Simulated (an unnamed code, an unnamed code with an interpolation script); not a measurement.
## Settings in Wannier-interpolated G0W0: K2OsO2Cl4 (I4/mmm)

Aim: vary the Wannier model and the GW settings for K2OsO2Cl4 (I4/mmm) and see what the interpolated bands lose.

Program: the unnamed code. Level of theory: maximally localised Wannier functions, LDA, plane waves, PAW; PAW set soft_1. Results are calculated unless marked as measured.

## (1) The structure

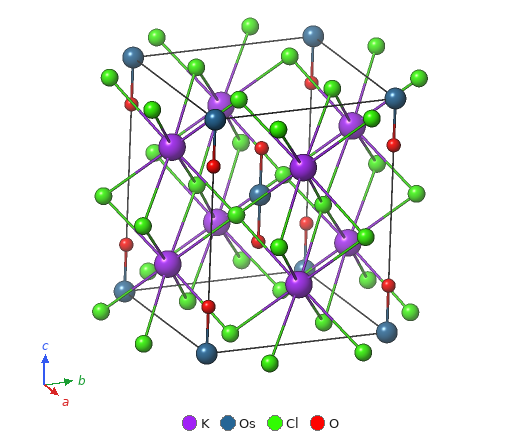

The starting structure, seen slightly off an axis (potassium purple, osmium blue, chlorine green, oxygen red). This picture shows the conventional cell, with its axes. Some periodic images of atoms are drawn too.

As a file:

```cif
data_structure
_symmetry_space_group_name_H-M 'P 1'
_symmetry_Int_Tables_number 1
_cell_length_a 6.6020
_cell_length_b 6.6020
_cell_length_c 6.6020
_cell_angle_alpha 116.062
_cell_angle_beta 116.062
_cell_angle_gamma 96.968
_cell_volume 213.87
loop_
_atom_site_label
_atom_site_type_symbol
_atom_site_fract_x
_atom_site_fract_y
_atom_site_fract_z
_atom_site_occupancy
K1 K 0.75000 0.25000 0.50000 1
K2 K 0.25000 0.75000 0.50000 1
Os3 Os 0.00000 0.00000 0.00000 1
Cl4 Cl 0.24060 0.24060 0.48120 1
Cl5 Cl 0.24060 0.75940 0.00000 1
Cl6 Cl 0.75940 0.75940 0.51880 1
Cl7 Cl 0.75940 0.24060 0.00000 1
O8 O 0.19990 0.19990 0.00000 1
O9 O 0.80010 0.80010 0.00000 1
```

The cell and positions come from the Crystallography Open Database and are kept as given unless a step says otherwise. Spin-orbit coupling is left out unless a step names it.

## (2) Wannier model on 8×8×8

Input file input.yaml:

```yaml
crystal:
  lattice:
    - [-3.4955, 3.4955, 4.376]
    - [3.4955, -3.4955, 4.376]
    - [3.4955, 3.4955, -4.376]
  atoms:
    - { symbol: K, position: [0.75, 0.25, 0.5] }
    - { symbol: K, position: [0.25, 0.75, 0.5] }
    - { symbol: Os, position: [0.0, 0.0, 0.0] }
    - { symbol: Cl, position: [0.2406, 0.2406, 0.4812] }
    - { symbol: Cl, position: [0.2406, 0.7594, 0.0] }
    - { symbol: Cl, position: [0.7594, 0.7594, 0.5188] }
    - { symbol: Cl, position: [0.7594, 0.2406, 0.0] }
    - { symbol: O, position: [0.1999, 0.1999, 0.0] }
    - { symbol: O, position: [0.8001, 0.8001, 0.0] }
kpoints:
  mp_grid: { grid: [4, 4, 4] }
hamiltonian:
  xc: lda
  pseudopotentials: { kind: paw, paw: { folder: soft_1 }, xc_functional: pbe }
scf:
  occupations: { method: fixed }
  n_extra_bands: 113
output:
  wannier:
    kmesh: [8, 8, 8]
    projections:
      - { species: Cl, l: p, shell: 3 }
      - { species: O, l: p, shell: 2 }
      - { species: Os, l: d, shell: 5 }
    minimise: true
    write_hr: true
    seedname: w
    conv_tol: 1.0e-06
    max_iter: 20000
    stability_check: false
    disentanglement:
      window: [0.25, 13.02]
      frozen_window: [0.25, 7.8]
      conv_tol: 1.0e-08
```

Run with:

```
dft run input.yaml --threads 8 --pin off --max-ram 18432MiB --backend cpu --events-out ev --progress --plain --runs-dir out
```

Numbers of over 12 decimals in the logs are rounded to 6 here.

The log of the run:

```text
scf.n_extra_bands = 113 over 37 filled bands (N_el = 74.0): the run solves 150 bands
Engine: dft, x86_64-unknown-linux-gnu
Pseudopotentials: kind: paw
Pseudopotential: K, paw, valence charge 9, recommended cutoff 420 eV (normal), soft_1/K.paw
Pseudopotential: Os, paw, valence charge 16, recommended cutoff 420 eV (normal), soft_1/Os.paw
Pseudopotential: Cl, paw, valence charge 7, recommended cutoff 420 eV (normal), soft_1/Cl.paw
Pseudopotential: O, paw, valence charge 6, recommended cutoff 420 eV (normal), soft_1/O.paw
Functional definition: SPW92
  exchange = slater_x
  correlation = pw_c
Crystal: 9 atoms, lattice volume = 213.873 Å³
Basis set: ecut = 420 eV, 4131 PW (Γ)
Bands: 150, of which v1, the nominal top of the filled ones, is band 37 counted from 1 (36 counted from 0)
Symmetry: 16 space group operations
Space group: I4/mmm (ITA 139), of the structure as read, at distance tolerance 6.0e-5 Å
k-points: 13 of 64
Non-local potential: K, projectors of the file, l = 0: 3, l = 1: 2, l = 2: 2
Non-local potential: Os, projectors of the file, l = 0: 3, l = 1: 2, l = 2: 2, l = 3: 1
Non-local potential: Cl, projectors of the file, l = 0: 2, l = 1: 2, l = 2: 1
Non-local potential: O, projectors of the file, l = 0: 2, l = 1: 2, l = 2: 1
PAW form: soft (Blöchl's): semilocal exchange-correlation on the pseudo side does not see the compensation charge
PAW frozen core: K, regenerated for the run's functional, and the local potential with it (the file was generated under x = pbe(κ = 0.804, μ = 0.219515), c = pbe(β = 0.066725))
PAW frozen core: Os, regenerated for the run's functional, and the local potential with it (the file was generated under x = pbe(κ = 0.804, μ = 0.219515), c = pbe(β = 0.066725))
PAW frozen core: Cl, regenerated for the run's functional, and the local potential with it (the file was generated under x = pbe(κ = 0.804, μ = 0.219515), c = pbe(β = 0.066725))
PAW frozen core: O, regenerated for the run's functional, and the local potential with it (the file was generated under x = pbe(κ = 0.804, μ = 0.219515), c = pbe(β = 0.066725))
PAW one-centre angular grid: K, 110 points (default); XC on 64 Gauss nodes
PAW one-centre angular grid: Os, 590 points (default); XC on 64 Gauss nodes
PAW one-centre angular grid: Cl, 110 points (default); XC on 64 Gauss nodes
PAW one-centre angular grid: O, 110 points (default); XC on 64 Gauss nodes
Initial density: superposition of atomic densities (chi_scale 0.1, normalization cell, long waves kept (reshape's long-wave potential 0.01 eV rms))
Initial wavefunctions: pseudopotential atomic-orbital guess
Functional: x = slater, c = lda
SCF iter   1: F=—  HF=-19408.488394 eV  |F-HF|=—  |Δ(HF+E_count)|=         —  Δρ=5.39e-2  dr2=6.99e0  ethr=3.10e-3  ⟨swp⟩=4.0  Hψ=6825  notcnv=0  defer=1430
preconditioner: auto → Resta (q_TF=auto, 2.286 Å⁻¹)  ε∞=1.6  [insulator: Δε(μ)=2.121 eV  Ē_g=26.686 eV  n_scr=42 (ndim 8)  ℏωp=20.0 eV  f_vac=0.016  ε∞_Penn≈1.6]
SCF iter   2: F=—  HF=-19405.543126 eV  |F-HF|=—  |Δ(HF+E_count)|=    2.95e0  Δρ=2.38e-2  dr2=1.16e0  ethr=3.10e-3  ⟨swp⟩=2.0  Hψ=2704  notcnv=0  defer=1440
SCF iter   3: F=—  HF=-19405.448263 eV  |F-HF|=—  |Δ(HF+E_count)|=   9.49e-2  Δρ=2.88e-2  dr2=2.37e0  ethr=1.57e-3  ⟨swp⟩=2.0  Hψ=997  notcnv=0  defer=1436
SCF iter   4: F=—  HF=-19405.102516 eV  |F-HF|=—  |Δ(HF+E_count)|=   3.46e-1  Δρ=7.84e-3  dr2=1.36e-1  ethr=1.57e-3  ⟨swp⟩=2.0  Hψ=2289  notcnv=0  defer=1442
SCF iter   5: F=—  HF=-19405.073351 eV  |F-HF|=—  |Δ(HF+E_count)|=   2.92e-2  Δρ=2.13e-3  dr2=9.14e-3  ethr=1.84e-4  ⟨swp⟩=2.0  Hψ=809  notcnv=0  defer=1443
SCF iter   6: F=—  HF=-19405.071264 eV  |F-HF|=—  |Δ(HF+E_count)|=   2.09e-3  Δρ=5.39e-4  dr2=4.16e-4  ethr=1.24e-5  ⟨swp⟩=2.0  Hψ=965  notcnv=0  defer=1443
SCF iter   7: F=—  HF=-19405.071308 eV  |F-HF|=—  |Δ(HF+E_count)|=   4.41e-5  Δρ=1.75e-4  dr2=4.01e-5  ethr=5.62e-7  ⟨swp⟩=2.0  Hψ=1009  notcnv=0  defer=1423
SCF iter   8: F=—  HF=-19405.071255 eV  |F-HF|=—  |Δ(HF+E_count)|=   5.33e-5  Δρ=2.49e-5  dr2=9.53e-7  ethr=5.42e-8  ⟨swp⟩=1.6  Hψ=1416  notcnv=0  defer=1414
SCF iter   9: F=-19405.071255 eV  HF=-19405.071255 eV  |F-HF|=4.45e-8  |Δ(HF+E_count)|=   4.32e-7  Δρ=6.37e-6  dr2=5.06e-8  ethr=1.35e-10  ⟨swp⟩=15.5  Hψ=16934  notcnv=0
SCF 1 converged in 9 iterations: F = -19405.071255 eV  dr2 = 5.06e-8
[...]
NSCF: frozen V_eff on 63 k-points
the Wannier pass solved 63 of the 512 points of its mesh, and has the states at the others by symmetry: states obtained by the crystal's operations at points that were solved too leave a residual of 7.30e-13 eV (read by the count's bands and the next), within 6.67e-6 eV
SCF converged after 9 iterations
Free energy (F): -19405.071255 eV
Harris-Foulkes:  -19405.071255 eV  (|F-HF|=4.45e-8)
Internal energy: -19405.071255 eV  (E = F + TS)
E sigma→0 (E₀):  -19405.071255 eV
Fermi energy:    3.375430 eV
--- Per-component energies (eV) ---
  E_band       = -766.555719
  E_kinetic    = 1935.501478
  E_local      = -6017.831752  (includes V_loc(G=0)·N_el)
  E_nonlocal   = 471.935750
  E_hartree    = 2237.038499
  E_xc         = -1059.103057
  E_vxc        = -1211.778767  (∫ρ·V_xc dr)
  E_paw        = -13068.629379  (= ΣΔE_a)
  E_vpaw       = -418.457766  (= ΣTr[D̂ρ^β])
  E_aug_tail   = 0.002524  (compensation charges beyond the density's cutoff)
  E_ewald      = -3905.818952
  E_core_change = 1.833634  (= ΣΔE_core)
  E_smearing   = -0.000000  (= −TS)
  E_closure    = 0.000000  (closes the sum)
  Σ components = -19405.071255   (vs F -19405.071255, Δ=0.00e0)
--- Band table (eV; the first three rows and the last of 13) ---
  k-point 0: bands = [... 33 lower, 1.8691, 1.8691, 2.2569, 2.8318, 4.8335, 4.8335, 6.1196, 7.4752, ... 109 higher]
  k-point 1: bands = [... 33 lower, 1.6679, 1.8656, 1.9181, 3.1478, 4.8148, 4.9389, 5.7220, 7.9732, ... 109 higher]
  k-point 2: bands = [... 33 lower, 1.6621, 1.7031, 1.7458, 3.3754, 4.7986, 5.0472, 5.2786, 8.2032, ... 109 higher]
  k-point 12: bands = [... 33 lower, 1.7056, 1.7056, 2.1929, 2.7041, 5.0547, 5.0547, 6.1077, 6.8735, ... 109 higher]
Error: <dir> a combination of the trial orbitals is all but absent from every band inside the outer window at ik = 292: its weight there is 5.1e-15 of the largest combination's or less, which the computation cannot tell from zero, so that the projections give no starting gauge (the trial orbitals are those of output.wannier.projections, and ik = 292 is k-point 293 of the .win and .amn files); widen output.wannier.disentanglement.window
```

Wall time 51 s (8 threads of AMD EPYC 9B14 (Zen 4), shared host); peak memory 6.9 GiB.

The run ended with an error after its SCF cycle had converged; no result of it is taken.

The program's message: “Error: <dir> a combination of the trial orbitals is all but absent from every band inside the outer window at ik = 292: its weight there is 5.1e-15 of the largest combination's or less, which the comp …”

## (3) Wannier model on 8×8×8

Edit input.yaml of step 2 so:

```diff
@@ -37,3 +37,3 @@
     disentanglement:
-      window: [0.25, 13.02]
+      window: [0.25, 13.21]
       frozen_window: [0.25, 7.8]
```

The log of the run:

```text
scf.n_extra_bands = 113 over 37 filled bands (N_el = 74.0): the run solves 150 bands
Engine: dft, x86_64-unknown-linux-gnu
Pseudopotentials: kind: paw
Pseudopotential: K, paw, valence charge 9, recommended cutoff 420 eV (normal), soft_1/K.paw
Pseudopotential: Os, paw, valence charge 16, recommended cutoff 420 eV (normal), soft_1/Os.paw
Pseudopotential: Cl, paw, valence charge 7, recommended cutoff 420 eV (normal), soft_1/Cl.paw
Pseudopotential: O, paw, valence charge 6, recommended cutoff 420 eV (normal), soft_1/O.paw
Functional definition: SPW92
  exchange = slater_x
  correlation = pw_c
Crystal: 9 atoms, lattice volume = 213.873 Å³
Basis set: ecut = 420 eV, 4131 PW (Γ)
Bands: 150, of which v1, the nominal top of the filled ones, is band 37 counted from 1 (36 counted from 0)
Symmetry: 16 space group operations
Space group: I4/mmm (ITA 139), of the structure as read, at distance tolerance 6.0e-5 Å
k-points: 13 of 64
Non-local potential: K, projectors of the file, l = 0: 3, l = 1: 2, l = 2: 2
Non-local potential: Os, projectors of the file, l = 0: 3, l = 1: 2, l = 2: 2, l = 3: 1
Non-local potential: Cl, projectors of the file, l = 0: 2, l = 1: 2, l = 2: 1
Non-local potential: O, projectors of the file, l = 0: 2, l = 1: 2, l = 2: 1
PAW form: soft (Blöchl's): semilocal exchange-correlation on the pseudo side does not see the compensation charge
PAW frozen core: K, regenerated for the run's functional, and the local potential with it (the file was generated under x = pbe(κ = 0.804, μ = 0.219515), c = pbe(β = 0.066725))
[...]
SCF converged after 9 iterations
Free energy (F): -19405.071255 eV
Harris-Foulkes:  -19405.071255 eV  (|F-HF|=4.45e-8)
Internal energy: -19405.071255 eV  (E = F + TS)
E sigma→0 (E₀):  -19405.071255 eV
Fermi energy:    3.375430 eV
--- Per-component energies (eV) ---
  E_band       = -766.555719
  E_kinetic    = 1935.501478
  E_local      = -6017.831752  (includes V_loc(G=0)·N_el)
  E_nonlocal   = 471.935750
  E_hartree    = 2237.038499
  E_xc         = -1059.103057
  E_vxc        = -1211.778767  (∫ρ·V_xc dr)
  E_paw        = -13068.629379  (= ΣΔE_a)
  E_vpaw       = -418.457766  (= ΣTr[D̂ρ^β])
  E_aug_tail   = 0.002524  (compensation charges beyond the density's cutoff)
  E_ewald      = -3905.818952
  E_core_change = 1.833634  (= ΣΔE_core)
  E_smearing   = -0.000000  (= −TS)
  E_closure    = 0.000000  (closes the sum)
  Σ components = -19405.071255   (vs F -19405.071255, Δ=0.00e0)
--- Band table (eV; the first three rows and the last of 13) ---
  k-point 0: bands = [... 33 lower, 1.8691, 1.8691, 2.2569, 2.8318, 4.8335, 4.8335, 6.1196, 7.4752, ... 109 higher]
  k-point 1: bands = [... 33 lower, 1.6679, 1.8656, 1.9181, 3.1478, 4.8148, 4.9389, 5.7220, 7.9732, ... 109 higher]
  k-point 2: bands = [... 33 lower, 1.6621, 1.7031, 1.7458, 3.3754, 4.7986, 5.0472, 5.2786, 8.2032, ... 109 higher]
  k-point 12: bands = [... 33 lower, 1.7056, 1.7056, 2.1929, 2.7041, 5.0547, 5.0547, 6.1077, 6.8735, ... 109 higher]
Error: <dir> a combination of the trial orbitals is all but absent from every band inside the outer window at ik = 292: its weight there is 5.1e-15 of the largest combination's or less, which the computation cannot tell from zero, so that the projections give no starting gauge (the trial orbitals are those of output.wannier.projections, and ik = 292 is k-point 293 of the .win and .amn files); widen output.wannier.disentanglement.window
```

Run time: 52 s. Hardware: 8 threads; peak memory 6.9 GiB.

The run ended with an error after its SCF cycle had converged; no result of it is taken.

The program's message: “Error: <dir> a combination of the trial orbitals is all but absent from every band inside the outer window at ik = 292: its weight there is 5.1e-15 of the largest combination's or less, which the comp …”

## (4) Wannier model on 8×8×8

Localised functions give a small Hamiltonian that interpolates between mesh points at no cost.

Edit input.yaml of step 3 so:

```diff
@@ -37,4 +37,4 @@
     disentanglement:
-      window: [0.25, 13.21]
-      frozen_window: [0.25, 7.8]
+      window: [-2.82, 9.8]
+      frozen_window: [-2.82, 6.8]
       conv_tol: 1.0e-08
```

The log of the run:

```text
[...]
Crystal: 9 atoms, lattice volume = 213.873 Å³
Basis set: ecut = 420 eV, 4131 PW (Γ)
Bands: 150, of which v1, the nominal top of the filled ones, is band 37 counted from 1 (36 counted from 0)
Symmetry: 16 space group operations
[...]
k-points: 13 of 64
[...]
SCF iter   1: F=—  HF=-19408.488394 eV  |F-HF|=—  |Δ(HF+E_count)|=         —  Δρ=5.39e-2  dr2=6.99e0  ethr=3.10e-3  ⟨swp⟩=4.0  Hψ=6825  notcnv=0  defer=1430
[...]
SCF iter   9: F=-19405.071255 eV  HF=-19405.071255 eV  |F-HF|=4.45e-8  |Δ(HF+E_count)|=   4.32e-7  Δρ=6.37e-6  dr2=5.06e-8  ethr=1.35e-10  ⟨swp⟩=15.5  Hψ=16934  notcnv=0
SCF 1 converged in 9 iterations: F = -19405.071255 eV  dr2 = 5.06e-8
[...]
NSCF: frozen V_eff on 63 k-points
[...]
SCF converged after 9 iterations
Free energy (F): -19405.071255 eV
[...]
Internal energy: -19405.071255 eV  (E = F + TS)
E sigma→0 (E₀):  -19405.071255 eV
Fermi energy:    3.375430 eV
[...]
--- Band table (eV; the first three rows and the last of 13) ---
  k-point 0: bands = [... 33 lower, 1.8691, 1.8691, 2.2569, 2.8318, 4.8335, 4.8335, 6.1196, 7.4752, ... 109 higher]
  k-point 1: bands = [... 33 lower, 1.6679, 1.8656, 1.9181, 3.1478, 4.8148, 4.9389, 5.7220, 7.9732, ... 109 higher]
  k-point 2: bands = [... 33 lower, 1.6621, 1.7031, 1.7458, 3.3754, 4.7986, 5.0472, 5.2786, 8.2032, ... 109 higher]
  k-point 12: bands = [... 33 lower, 1.7056, 1.7056, 2.1929, 2.7041, 5.0547, 5.0547, 6.1077, 6.8735, ... 109 higher]
Wannier search: line search 1 of at most 20000: gauge-dependent spread (as the search counts it) 0.7875370 Å², largest recent change 1.2e-1 Å² against conv_tol 1.0e-6 Å², 0 stops escaped
```

Elapsed: 48 s, on 8 threads; peak memory 6.9 GiB.

This step gave:

| Quantity | Value |
| --- | --- |
| gauge-invariant spread | 28.41 Å² |
| diagonal spread | 3.06e-4 Å² |
| off-diagonal spread | 0.5487 Å² |
| total spread | 28.96 Å² |
| least projectability | 0.4014 |
| localisation steps | 74 |
| disentanglement steps | 121 |
| r.m.s. interpolation error | 1.83e-5 eV |
| r.m.s. error near the gap | 1.91e-5 eV |

Near the gap the model misses directly solved bands by 0.0 meV r.m.s. and by 0 meV at most in the window tested. This tests the starting bands, not the corrections carried with them.

Frozen up to 3.42 eV; above it the model need not follow the bands. The electronic bands at the labelled points (eV, zero at the valence-band top):

| point | band 34 | band 35 | band 36 | band 37 | band 38 | band 39 | band 40 | band 41 |
| --- | --- | --- | --- | --- | --- | --- | --- | --- |
| Γ | -1.51 | -1.51 | -1.12 | -0.54 | 1.46 | 1.46 | 2.74 | 4.22 |
| X | -1.71 | -1.67 | -1.63 | 0.00 | 1.42 | 1.67 | 1.90 | 4.83 |
| P | -1.90 | -1.60 | -1.60 | 0.00 | 1.52 | 1.52 | 1.94 | 4.82 |
| N | -1.66 | -1.53 | -1.53 | -0.33 | 1.51 | 1.53 | 2.43 | 4.46 |
| Γ | -1.51 | -1.51 | -1.12 | -0.54 | 1.46 | 1.46 | 2.74 | 4.22 |
| M | -1.67 | -1.67 | -1.18 | -0.67 | 1.68 | 1.68 | 2.73 | 3.50 |
| S | -1.66 | -1.64 | -1.26 | -0.55 | 1.65 | 1.66 | 2.64 | 3.70 |
| jump to S0 | -1.66 | -1.64 | -1.26 | -0.55 | 1.65 | 1.66 | 2.64 | 3.70 |
| Γ | -1.51 | -1.51 | -1.12 | -0.54 | 1.46 | 1.46 | 2.74 | 4.22 |
| jump to X | -1.71 | -1.67 | -1.63 | 0.00 | 1.42 | 1.67 | 1.90 | 4.83 |
| R | -1.69 | -1.62 | -1.35 | -0.43 | 1.60 | 1.68 | 2.52 | 3.89 |
| jump to G | -1.69 | -1.62 | -1.35 | -0.43 | 1.60 | 1.68 | 2.52 | 3.89 |
| M | -1.67 | -1.67 | -1.18 | -0.67 | 1.68 | 1.68 | 2.73 | 3.50 |

The same for Kohn-Sham, solved directly:

```
point  band 34  band 35  band 36  band 37  band 38  band 39  band 40  band 41
    Γ    -1.51    -1.51    -1.12    -0.54     1.46     1.46     2.74     4.10
    X    -1.71    -1.67    -1.63     0.00     1.42     1.67     1.90     4.83
    P    -1.90    -1.60    -1.60     0.00     1.52     1.52     1.94     4.82
    N    -1.66    -1.53    -1.53    -0.33     1.51     1.53     2.43     4.46
    Γ    -1.51    -1.51    -1.12    -0.54     1.46     1.46     2.74     4.10
    M    -1.67    -1.67    -1.18    -0.67     1.68     1.68     2.73     3.50
    S    -1.66    -1.64    -1.26    -0.55     1.65     1.66     2.64     3.70
   S0    -1.66    -1.64    -1.26    -0.55     1.65     1.66     2.64     3.70
    Γ    -1.51    -1.51    -1.12    -0.54     1.46     1.46     2.74     4.10
    X    -1.71    -1.67    -1.63     0.00     1.42     1.67     1.90     4.83
    R    -1.69    -1.62    -1.35    -0.43     1.60     1.68     2.52     3.89
    G    -1.69    -1.62    -1.35    -0.43     1.60     1.68     2.52     3.89
    M    -1.67    -1.67    -1.18    -0.67     1.68     1.68     2.73     3.50
```

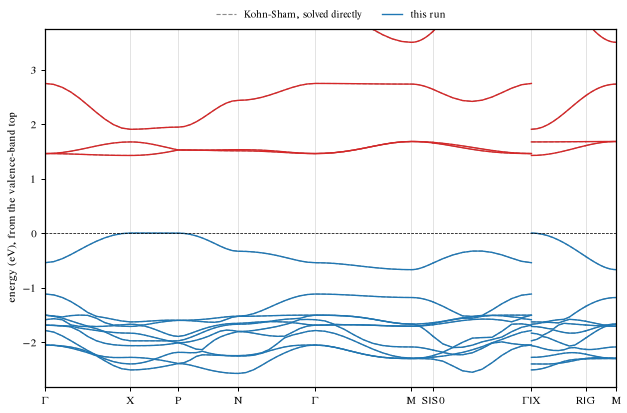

Electronic bands along the path; lines of filled and empty bands in two colours; dashed: Kohn-Sham, solved directly.

(Part 1 of 2 ends here.)

[Paths, hosts, dates, memory and timing lines, banners, echoed tables and standing remarks are left out of the program output.]

[Logs are printed without paths, hosts, clocks, repeated set-up lines and the standing remarks that a program may print on its own settings, such as how far it seeks lower states.]

[Runs of the session that timed out or met a known fault of the program may be left out.]

[Hosts, paths, dates, database ids (printed as entryN), source tags and the programs' standing remarks are cut or masked in the printed files.]
